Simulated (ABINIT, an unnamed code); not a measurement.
# A GW chain in ABINIT: Li2O (Fm-3m), part 3 of 3

Wanted: ground state, empty states, screening and self-energy for Li2O (Fm-3m).

ABINIT 10.8.3.22 (patched build); LDA and many-body steps on it, plane waves. Known limits of the many-body steps: not at the basis limit; coarse k mesh.

So far. Step 4 (Empty states on the mesh, 4×4×4 mesh, 85 bands): On this mesh the gap is 4.840 eV. Step 5 (Screening, 4×4×4 mesh, 79 bands, screening to 217.7 eV): Local fields lower ε∞ by 9 %. On a Γ-centred mesh this coarse the value itself is usually too large, while a short band sum pulls it down.

## Step 6: Self-energy, 4×4×4 mesh, 79 bands, screening to 217.7 eV

The self-energy is evaluated for the states that the input lists, and the levels follow from it, in one-shot runs by the linearised quasiparticle equation.

This step: G0W0 on LDA, plane waves, norm-conserving pseudopotentials.

run.abi

```
acell 3*1.0 Angstrom
rprim 
  -0.000000000000 2.305000000000 2.305000000000
  2.305000000000 0.000000000000 2.305000000000
  2.305000000000 2.305000000000 -0.000000000000
ntypat 2
znucl 3 8
natom 3
typat 1 1 2
xred 
  0.250000000000 0.250000000000 0.250000000000
  0.750000000000 0.750000000000 0.750000000000
  0.000000000000 0.000000000000 0.000000000000
pp_dirpath "pseudos"
pseudos "Li.upf, O.upf"
ecut 36
ngkpt 4 4 4
nshiftk 1
shiftk 0 0 0
kptopt 1
chksymbreak 0
istwfk *1
occopt 1
irdwfk 1
optdriver 4
nband 79
gwcalctyp 0
ecutsigx 36
symsigma 1
nkptgw 2
kptgw 
  0.0000000000 0.0000000000 0.0000000000
  0.5000000000 0.5000000000 0.0000000000
bdgw 
  4 10
  5 9
ecuteps 8
irdscr 1
ppmodel 1
indata_prefix "in"
outdata_prefix "out"
tmpdata_prefix "tmp"
```

On the command line:

```bash
$ abinit run.abi > log
```

Numbers of over 12 decimals in the logs are rounded to 6 here.

Output:

```text
.Version 10.8.3.22 of ABINIT. v10.8.2 released Aug 2026.

 Symmetries : space group Fm -3 m (#225); Bravais cF (face-center cubic)
[... echo of the input left out ...]
== DATASET  1 ==================================================================
-   mpi_nproc: 1, omp_nthreads: -1 (-1 if OMP is not activated)

--- !DatasetInfo
iteration_state: {dtset: 1, }
dimensions: {natom: 3, nkpt: 8, mband: 79, nsppol: 1, nspinor: 1, nspden: 1, mpw: 1724, }
cutoff_energies: {ecut:  36.0, pawecutdg:  -1.0, }
electrons: {nelect:   1.20000000E+01, charge:   0.00000000E+00, occopt:   1.00000000E+00, tsmear:   1.00000000E-02, }

 SIGMA: Calculation of the GW corrections

 Based on a program developped by R.W. Godby, V. Olevano, G. Onida, and L. Reining.
 Incorporated in ABINIT by V. Olevano, G.-M. Rignanese, and M. Torrent.
.Using double precision arithmetic ; gwpc =  8

[... cell and pseudopotentials left out ...]
--------------------------------------------------------------------------------

 ==== K-mesh for the wavefunctions ====
 Number of points in the irreducible wedge :     8
[... list of points left out ...]
 Together with 48 symmetry operations and time-reversal symmetry
 yields    64 points in the full Brillouin Zone.

 ==== Q-mesh for screening function ====
 Number of points in the irreducible wedge :     8
[... list of points left out ...]
 Together with 48 symmetry operations and time-reversal symmetry
 yields    64 points in the full Brillouin Zone.

 vcoul_init : cutoff-mode = AUXILIARY_FUNCTION
 q-points for optical limit:   1
     1)      0.000010    0.000020    0.000030
 setmesh: FFT mesh size selected  =    36x   36x   36
          total number of points  =        46656

 Number of electrons calculated from density =   12.0000; Expected =   12.0000
 average of density, n =  0.072601
 r_s =    1.4870
 omega_plasma =   25.9912 [eV]

 === KS Band Gaps ===
  >>>> For spin  1
   Minimum direct gap =   5.3066 [eV], located at k-point      :   0.0000  0.0000  0.0000
   Fundamental gap    =   4.8404 [eV], Top of valence bands at :   0.0000  0.0000  0.0000
                                       Bottom of conduction at :   0.5000  0.5000  0.0000
 SIGMA fundamental parameters:
 PLASMON POLE MODEL  1
 number of plane-waves for SigmaX                 1687
 number of plane-waves for SigmaC and W            169
 number of plane-waves for wavefunctions          1687
 number of bands                                    79
 number of independent spin polarizations            1
 number of spinorial components                      1
 number of k-points in IBZ                           8
 number of q-points in IBZ                           8
 number of symmetry operations                      48
 number of k-points in BZ                           64
 number of q-points in BZ                           64
 number of frequencies for dSigma/dE                 9
 frequency step for dSigma/dE [eV]                0.25
 number of omega for Sigma on real axis              0
 max omega for Sigma on real axis  [eV]           0.00
 zcut for avoiding poles [eV]                     0.10

 EPSILON^-1 parameters (SCR file):
 dimension of the eps^-1 matrix on file            169
 dimension of the eps^-1 matrix used               169
 number of plane-waves for wavefunctions          1687
 number of bands                                    79
 number of q-points in IBZ                           8
 number of frequencies                               2
 number of real frequencies                          1
 number of imag frequencies                          1

 matrix elements of self-energy operator (all in [eV])

 Perturbative Calculation

--- !SelfEnergy_ee
iteration_state: {dtset: 1, }
kpoint     : [   0.000,    0.000,    0.000, ]
spin       : 1
KS_gap     :    5.307
QP_gap     :    7.883
Delta_QP_KS:    2.577
data: !SigmaeeData |
     Band     E0 <VxcDFT>   SigX SigC(E0)      Z dSigC/dE  Sig(E)    E-E0       E
        4   0.575 -19.074 -24.686   3.902   0.784  -0.275 -20.415  -1.341  -0.766
        5   0.575 -19.074 -24.686   3.902   0.784  -0.275 -20.415  -1.341  -0.766
        6   0.575 -19.074 -24.686   3.902   0.784  -0.275 -20.415  -1.341  -0.766
        7   5.882 -10.964  -6.079  -3.424   0.846  -0.182  -9.729   1.235   7.117
        8  12.234  -9.780  -3.533  -4.033   0.857  -0.167  -7.883   1.897  14.131
        9  12.234  -9.780  -3.533  -4.033   0.857  -0.167  -7.883   1.897  14.131
       10  12.234  -9.780  -3.533  -4.033   0.857  -0.167  -7.883   1.897  14.131

--- !SelfEnergy_ee
iteration_state: {dtset: 1, }
kpoint     : [   0.500,    0.500,    0.000, ]
spin       : 1
KS_gap     :    6.272
QP_gap     :    8.980
Delta_QP_KS:    2.708
data: !SigmaeeData |
     Band     E0 <VxcDFT>   SigX SigC(E0)      Z dSigC/dE  Sig(E)    E-E0       E
        5  -0.856 -17.100 -22.866   3.867   0.782  -0.278 -18.586  -1.485  -2.342
        6  -0.856 -17.100 -22.866   3.867   0.782  -0.278 -18.586  -1.485  -2.342
        7   5.416  -8.711  -3.876  -3.411   0.858  -0.165  -7.489   1.223   6.638
        8  13.891 -12.976  -5.959  -4.522   0.821  -0.217 -10.926   2.050  15.941
        9  13.891 -12.976  -5.959  -4.522   0.821  -0.217 -10.926   2.050  15.941

== END DATASET(S) ==============================================================
================================================================================

 -outvars: echo values of variables after computation  --------
           etotal      0.0000000000E+00
            nband          79
             nkpt           8
          spgroup         225
 [... the other variables as echoed above ...]

 Calculation completed.
```

Numbers from this step:

```yaml
g0w0_gap_on_the_points_computed: 7.404 eV
starting_gap_on_the_mesh: 4.840 eV
k_of_the_valence_top: 0, 0, 0
k_of_the_conduction_bottom: 0.5, 0.5, 0
z_at_the_valence_top: 0.784
z_at_the_conduction_bottom: 0.858
least_direct_g0w0_gap_on_the_computed_points: 7.883 eV
```

The gap on the mesh goes from 4.84 eV to 7.40 eV, a correction of +2.56 eV.

Limits: finite bands, cutoff and mesh; coarse k mesh. v1 is the top filled band, c1 the lowest empty one. Levels before and after the correction, in eV, zero at the valence-band top of each column:

|  | conduction bottom | valence top |
| --- | --- | --- |
| Kohn-Sham | 4.84 | 0.00 |
| G0W0 | 7.40 | 0.00 |

|  | level | energy (eV) |
| --- | --- | --- |
| Kohn-Sham | Γ v3-v1 | 0.000 |
| Kohn-Sham | Γ c1 | 5.306 |
| Kohn-Sham | Γ c2-c4 | 11.659 |
| Kohn-Sham | (0.5 0.5 0) v2-v1 | -1.432 |
| Kohn-Sham | (0.5 0.5 0) c1 | 4.840 |
| Kohn-Sham | (0.5 0.5 0) c2-c3 | 13.316 |
| G0W0 | Γ v3-v1 | 0.000 |
| G0W0 | Γ c1 | 7.883 |
| G0W0 | Γ c2-c4 | 14.897 |
| G0W0 | (0.5 0.5 0) v2-v1 | -1.576 |
| G0W0 | (0.5 0.5 0) c1 | 7.404 |
| G0W0 | (0.5 0.5 0) c2-c3 | 16.707 |

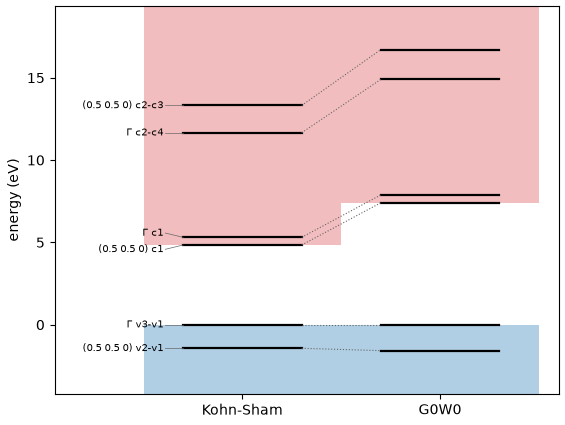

Levels before and after the correction. Shaded: valence and conduction bands.

## Step 8: What came out

| Item | Value |
| --- | --- |
| LDA gap | 4.84 eV, indirect |
| G0W0 gap on the mesh | 7.40 eV |
| GW settings | 4×4×4 mesh, 79 bands, screening to 217.7 eV, Godby-Needs plasmon pole |
| known limits | not at the basis limit; coarse k mesh |

In words: G0W0 moves the gap on the mesh from 4.84 eV to 7.40 eV (+2.56 eV), with Z of 0.78 and 0.86 at the edges. Local fields lower the RPA ε∞ on this mesh from 3.09 to 2.83; a Γ-centred mesh this coarse tends to raise both, most where the direct gap is narrow, while a short band sum lowers them. Only 2 of the mesh's irreducible points were corrected, so a valley elsewhere could overtake. Bands and cutoff are finite, so the gap is not at the basis limit. The miss can reach some tenths of an eV and take either sign; the mesh is an error of its own. In the G0W0 run levels were corrected at 2 k points alone, so a gap called «on the mesh» is the least over those, and an edge elsewhere would be missed. The 4×4×4 mesh is coarse for this cell, which bears on the long-range parts of exchange and screening.

[Paths, hosts, dates, memory and timing lines, banners, echoed tables and standing remarks are left out of the program output.]

[Logs are printed without paths, hosts, clocks, repeated set-up lines and the standing remarks that a program may print on its own settings, such as how far it seeks lower states.]

[Runs of the session that timed out or met a known fault of the program may be left out.]

[Hosts, paths, dates, database ids (printed as entryN), source tags and the programs' standing remarks are cut or masked in the printed files.]

[G0W0 gaps are taken among the corrected bands and points alone; a level outside them can change the order at an edge.]

[Where the unnamed code stands beside ABINIT at settings called matched, ABINIT's density can come from a denser mesh and the files from another edition; pairs whose starting gaps differed by over 0.03 eV were left out, so agreement reads better than it is.]
